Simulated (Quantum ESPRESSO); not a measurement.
# HfTaCN: band-structure run

The run: band-structure run of HfTaCN (R3m, 4 atoms in the cell). Method and program: Kohn-Sham DFT of a periodic cell, PBEsol, GBRV 1.5 PBEsol, no spin polarisation (Quantum ESPRESSO 7.5).

The structure derives from a Materials Project entry.

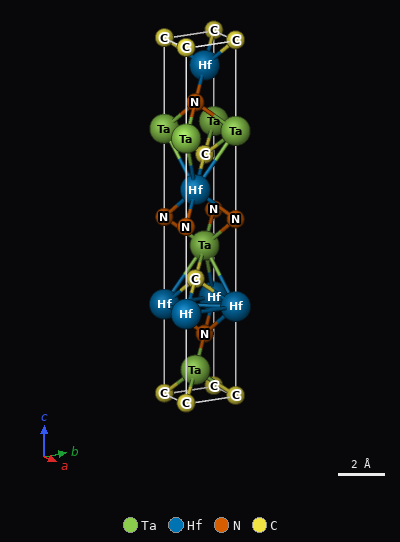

The structure (ball-and-stick view of the cell 3 times as large as that of the calculation, set on its symmetry axes, seen slightly off an axis). An atom can appear more than once, as a periodic image.

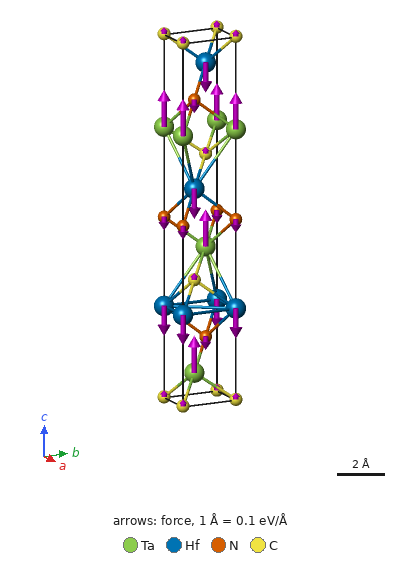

Forces on the atoms as pink arrows (ball-and-stick view of the cell 3 times as large as that of the calculation, set on its symmetry axes, seen slightly off an axis). The largest act on Ta1 (0.16 eV/Å); Hf2 (0.13 eV/Å); N3 (0.06 eV/Å). Atoms are counted from 1 in the order of the input and aren't labelled in the picture. The geometry is not a stationary point of this energy.

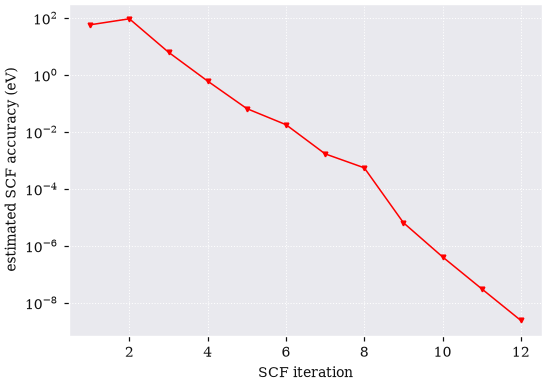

Convergence of the self-consistent field: estimated SCF accuracy against the iteration. The field takes 12 iterations in all.

The input and output of the run follow.

**Input file**
```
&CONTROL
  calculation = 'scf'
  prefix = 'pwscf'
  outdir = './tmp'
  pseudo_dir = './pseudo'
  tprnfor = .true.
  tstress = .true.
  disk_io = 'low'
/
&SYSTEM
  ibrav = 0
  celldm(1) = 8
  nat = 4
  ntyp = 4
  ecutwfc = 56
  ecutrho = 448
  nbnd = 25
  occupations = 'smearing'
  smearing = 'fd'
  degauss = 0.00367493
/
&ELECTRONS
  conv_thr = 8d-10
  electron_maxstep = 120
  mixing_beta = 0.5
/
ATOMIC_SPECIES
Ta   180.9479 ta_pbesol_v1.uspp.F.UPF
Hf   178.4900 hf_pbesol_v1.uspp.F.UPF
N     14.0070 n_pbesol_v1.2.uspp.F.UPF
C     12.0110 c_pbesol_v1.2.uspp.F.UPF
CELL_PARAMETERS alat
  0.3772264758140   0.2177918073576   1.2374551071135
 -0.3772264758140   0.2177918073576   1.2374551071135
  0.0000000000000  -0.4355836147151   1.2374551071135
ATOMIC_POSITIONS crystal
Ta     0.2536610000    0.2536610000    0.2536610000
Hf     0.7470770000    0.7470770000    0.7470770000
N      0.5017360000    0.5017360000    0.5017360000
C      0.9975260000    0.9975260000    0.9975260000
K_POINTS automatic
10 10 10 0 0 0
```

**File bands.in**
```
&CONTROL
  calculation = 'bands'
  prefix = 'pwscf'
  outdir = './tmp'
  pseudo_dir = './pseudo'
  disk_io = 'low'
  verbosity = 'high'
/
&SYSTEM
  ibrav = 0
  celldm(1) = 8
  nat = 4
  ntyp = 4
  ecutwfc = 56
  ecutrho = 448
  nbnd = 25
  occupations = 'smearing'
  smearing = 'fd'
  degauss = 0.00367493
/
&ELECTRONS
  conv_thr = 1d-08
  electron_maxstep = 120
  mixing_beta = 0.5
  diago_full_acc = .true.
  startingwfc = 'random'
/
ATOMIC_SPECIES
Ta   180.9479 ta_pbesol_v1.uspp.F.UPF
Hf   178.4900 hf_pbesol_v1.uspp.F.UPF
N     14.0070 n_pbesol_v1.2.uspp.F.UPF
C     12.0110 c_pbesol_v1.2.uspp.F.UPF
CELL_PARAMETERS alat
  0.3772264758140   0.2177918073576   1.2374551071135
 -0.3772264758140   0.2177918073576   1.2374551071135
  0.0000000000000  -0.4355836147151   1.2374551071135
ATOMIC_POSITIONS crystal
Ta     0.2536610000    0.2536610000    0.2536610000
Hf     0.7470770000    0.7470770000    0.7470770000
N      0.5017360000    0.5017360000    0.5017360000
C      0.9975260000    0.9975260000    0.9975260000
K_POINTS crystal
60
 0.0000000000  0.0000000000  0.0000000000 1
 0.0625000000  0.0000000000  0.0000000000 1
 0.1250000000  0.0000000000  0.0000000000 1
 0.1875000000  0.0000000000  0.0000000000 1
 0.2500000000  0.0000000000  0.0000000000 1
 0.3125000000  0.0000000000  0.0000000000 1
 0.3750000000  0.0000000000  0.0000000000 1
 0.4375000000  0.0000000000  0.0000000000 1
 0.5000000000  0.0000000000  0.0000000000 1
 0.5000000000  0.0374634556 -0.0374634556 1
 0.5000000000  0.0749269112 -0.0749269112 1
 0.5000000000  0.1123903668 -0.1123903668 1
 0.5000000000  0.1498538224 -0.1498538224 1
 0.5000000000  0.1873172781 -0.1873172781 1
 0.8126827219  0.5000000000  0.1873172781 1
 0.7779401973  0.5000000000  0.2220598027 1
 0.7431976726  0.5000000000  0.2568023274 1
 0.7084551480  0.5000000000  0.2915448520 1
 0.6737126233  0.5000000000  0.3262873767 1
 0.6389700986  0.5000000000  0.3610299014 1
 0.6042275740  0.5000000000  0.3957724260 1
 0.5694850493  0.5000000000  0.4305149507 1
 0.5347425247  0.5000000000  0.4652574753 1
 0.5000000000  0.5000000000  0.5000000000 1
 0.3750000000  0.3750000000  0.3750000000 1
 0.2500000000  0.2500000000  0.2500000000 1
 0.1250000000  0.1250000000  0.1250000000 1
 0.0000000000  0.0000000000  0.0000000000 1
 0.0312416945  0.0000000000 -0.0312416945 1
 0.0624833889  0.0000000000 -0.0624833889 1
 0.0937250834  0.0000000000 -0.0937250834 1
 0.1249667778  0.0000000000 -0.1249667778 1
 0.1562084723  0.0000000000 -0.1562084723 1
 0.1874501667  0.0000000000 -0.1874501667 1
 0.2186918612  0.0000000000 -0.2186918612 1
 0.2499335557  0.0000000000 -0.2499335557 1
 0.2811752501  0.0000000000 -0.2811752501 1
 0.3124169446  0.0000000000 -0.3124169446 1
 0.3436586390  0.0000000000 -0.3436586390 1
 0.6563413610  0.3436586390  0.0000000000 1
 0.6250730888  0.3749269112  0.0000000000 1
 0.5938048166  0.4061951834  0.0000000000 1
 0.5625365444  0.4374634556  0.0000000000 1
 0.5312682722  0.4687317278  0.0000000000 1
 0.5000000000  0.5000000000  0.0000000000 1
 0.6563413610  0.6563413610  0.1873172781 1
 0.6407072249  0.6407072249  0.2185855502 1
 0.6250730888  0.6250730888  0.2498538224 1
 0.6094389527  0.6094389527  0.2811220946 1
 0.5938048166  0.5938048166  0.3123903668 1
 0.5781706805  0.5781706805  0.3436586390 1
 0.5625365444  0.5625365444  0.3749269112 1
 0.5469024083  0.5469024083  0.4061951834 1
 0.5312682722  0.5312682722  0.4374634556 1
 0.5156341361  0.5156341361  0.4687317278 1
 0.5000000000  0.5000000000  0.5000000000 1
 0.5000000000  0.0000000000  0.0000000000 1
 0.6042275740  0.1145528797  0.1145528797 1
 0.7084551480  0.2291057594  0.2291057594 1
 0.8126827219  0.3436586390  0.3436586390 1
```

Launched with:
```bash
OMP_NUM_THREADS=1 mpirun -n 2 pw.x -nk 2 -in pw.in > pw.out
OMP_NUM_THREADS=1 mpirun -n 2 pw.x -nk 2 -in bands.in > bands.out
```

**Output**
```
This program is part of the open-source Quantum ESPRESSO suite
     for quantum simulation of materials; please cite
         "P. Giannozzi et al., J. Phys.:Condens. Matter 21 395502 (2009);
         "P. Giannozzi et al., J. Phys.:Condens. Matter 29 465901 (2017);
         "P. Giannozzi et al., J. Chem. Phys. 152 154105 (2020);
          URL
     in publications or presentations arising from this work. More details at

     Message from routine setup:
     using ibrav=0 with symmetry is DISCOURAGED, use correct ibrav instead

     K-points division:     npool     =       2
     Subspace diagonalization in iterative solution of the eigenvalue problem:
     a serial algorithm will be used

     G-vector sticks info
     --------------------
     sticks:   dense  smooth     PW     G-vecs:    dense   smooth      PW
     Sum        2167    1077    359                50053    17627    3333

     Using Slab Decomposition

     bravais-lattice index     =            0
     lattice parameter (alat)  =       8.0000  a.u.
     unit-cell volume          =     312.3161 (a.u.)^3
     number of atoms/cell      =            4
     number of atomic types    =            4
     number of electrons       =        34.00
     number of Kohn-Sham states=           25
     kinetic-energy cutoff     =      56.0000  Ry
     charge density cutoff     =     448.0000  Ry
     scf convergence threshold =      8.0E-10
     mixing beta               =       0.5000
     number of iterations used =            8  plain     mixing
     Exchange-correlation= SLA  PW   PSX  PSC
                           (   1   4  10   8   0   0   0)

     celldm(1)=   8.000000  celldm(2)=   0.000000  celldm(3)=   0.000000
     celldm(4)=   0.000000  celldm(5)=   0.000000  celldm(6)=   0.000000

     crystal axes: (cart. coord. in units of alat)
               a(1) = (   0.377226   0.217792   1.237455 )
               a(2) = (  -0.377226   0.217792   1.237455 )
               a(3) = (   0.000000  -0.435584   1.237455 )

     reciprocal axes: (cart. coord. in units 2 pi/alat)
               b(1) = (  1.325464  0.765257  0.269370 )
               b(2) = ( -1.325464  0.765257  0.269370 )
               b(3) = (  0.000000 -1.530514  0.269370 )

     PseudoPot. # 1 for Ta read from file:
     ta_pbesol_v1.uspp.F.UPF
     Pseudo is Ultrasoft + core correction, Zval = 13.0
     Generated by new atomic code, or converted to UPF format
     Using radial grid of  921 points,  7 beta functions with:
                l(1) =   0
                l(2) =   0
                l(3) =   1
                l(4) =   1
                l(5) =   2
                l(6) =   2
                l(7) =   3
     Q(r) pseudized with  6 coefficients,  rinner =    1.300   1.300   1.300
                                                       1.300   1.300   1.300
                                                       1.300

     PseudoPot. # 2 for Hf read from file:
     hf_pbesol_v1.uspp.F.UPF
     Pseudo is Ultrasoft + core correction, Zval = 12.0
     Generated by new atomic code, or converted to UPF format
     Using radial grid of  921 points,  8 beta functions with:
                l(1) =   0
                l(2) =   0
                l(3) =   0
                l(4) =   1
                l(5) =   1
                l(6) =   2
                l(7) =   2
                l(8) =   3
     Q(r) pseudized with  6 coefficients,  rinner =    1.200   1.200   1.200
                                                       1.200   1.200   1.200
                                                       1.200

     PseudoPot. # 3 for N  read from file:
     n_pbesol_v1.2.uspp.F.UPF
     Pseudo is Ultrasoft + core correction, Zval =  5.0
     Generated by new atomic code, or converted to UPF format
     Using radial grid of  729 points,  4 beta functions with:
                l(1) =   0
                l(2) =   0
                l(3) =   1
                l(4) =   1
     Q(r) pseudized with  8 coefficients,  rinner =    0.900   0.900   0.900

     PseudoPot. # 4 for C  read from file:
     c_pbesol_v1.2.uspp.F.UPF
     Pseudo is Ultrasoft + core correction, Zval =  4.0
     Generated by new atomic code, or converted to UPF format
     Using radial grid of  721 points,  4 beta functions with:
                l(1) =   0
                l(2) =   0
                l(3) =   1
                l(4) =   1
     Q(r) pseudized with  8 coefficients,  rinner =    1.100   1.100   1.100

     atomic species   valence    mass     pseudopotential
     Ta               13.00   180.94790     Ta( 1.00)
     Hf               12.00   178.49000     Hf( 1.00)
     N                 5.00    14.00700     N ( 1.00)
     C                 4.00    12.01100     C ( 1.00)

      6 Sym. Ops. (no inversion) found

   Cartesian axes

     site n.     atom                  positions (alat units)
         1        Ta     tau(   1) = (   0.0000000   0.0000000   0.9416823  )
         2        Hf     tau(   2) = (  -0.0000000   0.0000000   2.7734227  )
         3        N      tau(   3) = (  -0.0000000   0.0000000   1.8626273  )
         4        C      tau(   4) = (  -0.0000000   0.0000000   3.7031809  )

     number of k points=   116  Fermi-Dirac smearing, width (Ry)=  0.0037

     Number of k-points >= 100: set verbosity='high' to print them.

     Dense  grid:    50053 G-vectors     FFT dimensions: (  72,  72,  72)

     Smooth grid:    17627 G-vectors     FFT dimensions: (  50,  50,  50)

     Initial potential from superposition of free atoms

     starting charge      31.9989, renormalised to      34.0000

     negative rho (up, down):  2.132E-01 0.000E+00
     Starting wfcs are   34 randomized atomic wfcs

     Self-consistent Calculation

     iteration #  1     ecut=    56.00 Ry     beta= 0.50
     Davidson diagonalization with overlap
     ethr =  1.00E-02,  avg # of iterations =  2.1

     negative rho (up, down):  2.074E-01 0.000E+00

     total energy              =    -330.60074335 Ry
     estimated scf accuracy    <       4.28564121 Ry

     iteration #  2     ecut=    56.00 Ry     beta= 0.50
     Davidson diagonalization with overlap
     ethr =  1.00E-02,  avg # of iterations =  3.5

     negative rho (up, down):  2.086E-01 0.000E+00

     total energy              =    -330.78466009 Ry
     estimated scf accuracy    <       6.89771418 Ry

     iteration #  3     ecut=    56.00 Ry     beta= 0.50
     Davidson diagonalization with overlap
     ethr =  1.00E-02,  avg # of iterations =  2.0

     negative rho (up, down):  2.092E-01 0.000E+00

     total energy              =    -332.18195824 Ry
     estimated scf accuracy    <       0.45951977 Ry

     iteration #  4     ecut=    56.00 Ry     beta= 0.50
     Davidson diagonalization with overlap
     ethr =  1.35E-03,  avg # of iterations =  1.5

     negative rho (up, down):  2.109E-01 0.000E+00

     total energy              =    -332.20817407 Ry
     estimated scf accuracy    <       0.04447845 Ry

     iteration #  5     ecut=    56.00 Ry     beta= 0.50
     Davidson diagonalization with overlap
     ethr =  1.31E-04,  avg # of iterations =  4.5

     negative rho (up, down):  2.120E-01 0.000E+00

     total energy              =    -332.21785872 Ry
     estimated scf accuracy    <       0.00487068 Ry

     iteration #  6     ecut=    56.00 Ry     beta= 0.50
     Davidson diagonalization with overlap
     ethr =  1.43E-05,  avg # of iterations =  4.0

     negative rho (up, down):  2.125E-01 0.000E+00

     total energy              =    -332.21816014 Ry
     estimated scf accuracy    <       0.00130916 Ry

     iteration #  7     ecut=    56.00 Ry     beta= 0.50
     Davidson diagonalization with overlap
     ethr =  3.85E-06,  avg # of iterations =  2.6

     negative rho (up, down):  2.129E-01 0.000E+00

     total energy              =    -332.21842422 Ry
     estimated scf accuracy    <       0.00012828 Ry

     iteration #  8     ecut=    56.00 Ry     beta= 0.50
     Davidson diagonalization with overlap
     ethr =  3.77E-07,  avg # of iterations =  2.2

     negative rho (up, down):  2.130E-01 0.000E+00

     total energy              =    -332.21842174 Ry
     estimated scf accuracy    <       0.00004022 Ry

     iteration #  9     ecut=    56.00 Ry     beta= 0.50
     Davidson diagonalization with overlap
     ethr =  1.18E-07,  avg # of iterations =  1.9

     negative rho (up, down):  2.130E-01 0.000E+00

     total energy              =    -332.21842894 Ry
     estimated scf accuracy    <       0.00000048 Ry

     iteration # 10     ecut=    56.00 Ry     beta= 0.50
     Davidson diagonalization with overlap
     ethr =  1.42E-09,  avg # of iterations =  2.3

     negative rho (up, down):  2.130E-01 0.000E+00

     total energy              =    -332.21842909 Ry
     estimated scf accuracy    <       0.00000003 Ry

     iteration # 11     ecut=    56.00 Ry     beta= 0.50
     Davidson diagonalization with overlap
     ethr =  9.99E-11,  avg # of iterations =  2.2

     negative rho (up, down):  2.130E-01 0.000E+00

     total energy              =    -332.21842909 Ry
     estimated scf accuracy    <          2.3E-09 Ry

     iteration # 12     ecut=    56.00 Ry     beta= 0.50
     Davidson diagonalization with overlap
     ethr =  6.79E-12,  avg # of iterations =  2.7

     negative rho (up, down):  2.130E-01 0.000E+00

     End of self-consistent calculation

     Number of k-points >= 100: set verbosity='high' to print the bands.

     the Fermi energy is    18.6006 ev

!    total energy              =    -332.21842909 Ry
     estimated scf accuracy    <          1.8E-10 Ry
     smearing contrib. (-TS)   =      -0.00061311 Ry
     internal energy E=F+TS    =    -332.21781598 Ry

     The total energy is F=E-TS. E is the sum of the following terms:
     one-electron contribution =     -15.46723399 Ry
     hartree contribution      =      27.92772706 Ry
     xc contribution           =    -126.44834445 Ry
     ewald contribution        =    -218.22996460 Ry

     convergence has been achieved in  12 iterations

     negative rho (up, down):  2.130E-01 0.000E+00

     Forces acting on atoms (cartesian axes, Ry/au):

     atom    1 type  1   force =    -0.00000000   -0.00000000   -0.00625593
     atom    2 type  2   force =    -0.00000000   -0.00000000    0.00508957
     atom    3 type  3   force =     0.00000000   -0.00000000    0.00227604
     atom    4 type  4   force =     0.00000000   -0.00000000   -0.00110968

     Total force =     0.008453     Total SCF correction =     0.000019

     Computing stress (Cartesian axis) and pressure

     negative rho (up, down):  2.130E-01 0.000E+00
          total   stress  (Ry/bohr**3)                   (kbar)     P=      -82.36
  -0.00057064  -0.00000000   0.00000000          -83.94       -0.00        0.00
  -0.00000000  -0.00057064   0.00000000           -0.00      -83.94        0.00
   0.00000000   0.00000000  -0.00053833            0.00        0.00      -79.19

=------------------------------------------------------------------------------=
   JOB DONE.
=------------------------------------------------------------------------------=
```

**Summary**

```json
{"quantity": "outcome", "value": "converged"}
{"quantity": "space group (tolerance 0.01 Å)", "value": "R3m (160)"}
{"quantity": "electrons treated", "value": "34"}
{"quantity": "free energy", "value": "−4520.0620 eV"}
{"quantity": "Fermi energy", "value": "18.601 eV"}
{"quantity": "gap on the k-point mesh", "value": "none (metallic)"}
{"quantity": "pressure", "value": "−8.24 GPa"}
{"quantity": "largest force (length of the vector)", "value": "0.161 eV/Å"}
{"quantity": "hardware", "value": "2 threads of Arm Neoverse V1, 24 GiB of memory available, shared host"}
{"quantity": "wall time", "value": "4.1 min (CPU time 8.1 min)"}
{"quantity": "peak memory", "value": "0.6 GiB"}
```

Notes on the run: negative rho. Spin–orbit coupling is left out, which matters for Hf and Ta. The cell is under a tension of 8.2 GPa at this level, so it is not at its equilibrium volume.
